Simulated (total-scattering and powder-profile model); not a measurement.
# Preferred orientation in the powder pattern of BaCa₂MgSi₂O₈

BaCa₂MgSi₂O₈, trigonal, space group P3̄m1 (No. 164), with a = 5.498 Å and c = 6.856 Å (computed by DFT). The lines were simulated for Co Kα₁ and Kα₂ radiation, once for crystallites that point in all directions alike and once for a sample with a preferred orientation. Lines that stand closer than their width are drawn as one, and each pattern is scaled to its own strongest.

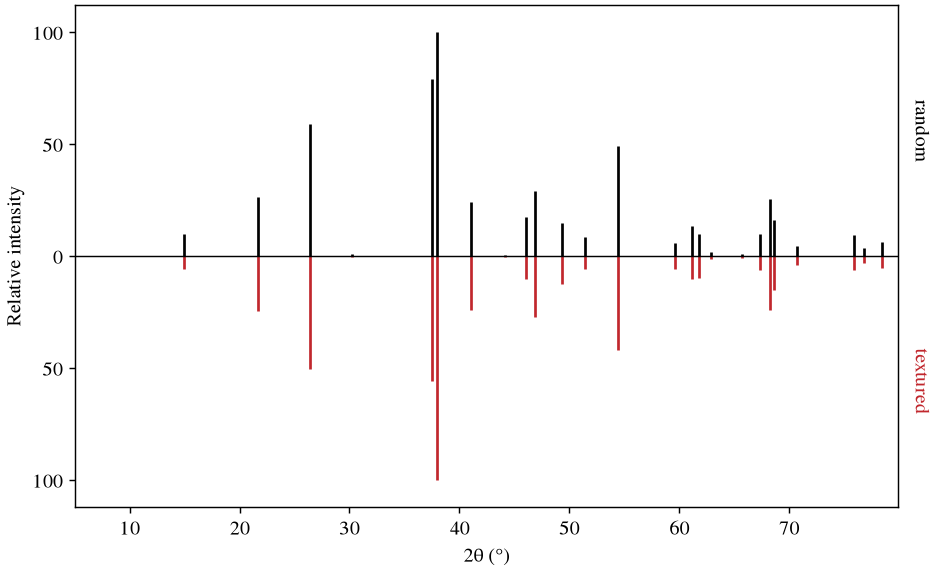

The clearest sign is the peak at 37.5°, (012): 79 % of the strongest in the random powder, 56 % in the textured one. The texture follows the March–Dollase function with parameter 0.7, under 1: crystallites lie mostly with (111) planes parallel to the sample's surface, as plates do, and reflections of planes near to them gain. Positions don't change, so such a pattern still fits the lattice but not the intensities that the structure alone would give. Whether BaCa₂MgSi₂O₈ takes this structure at room conditions isn't tested here.
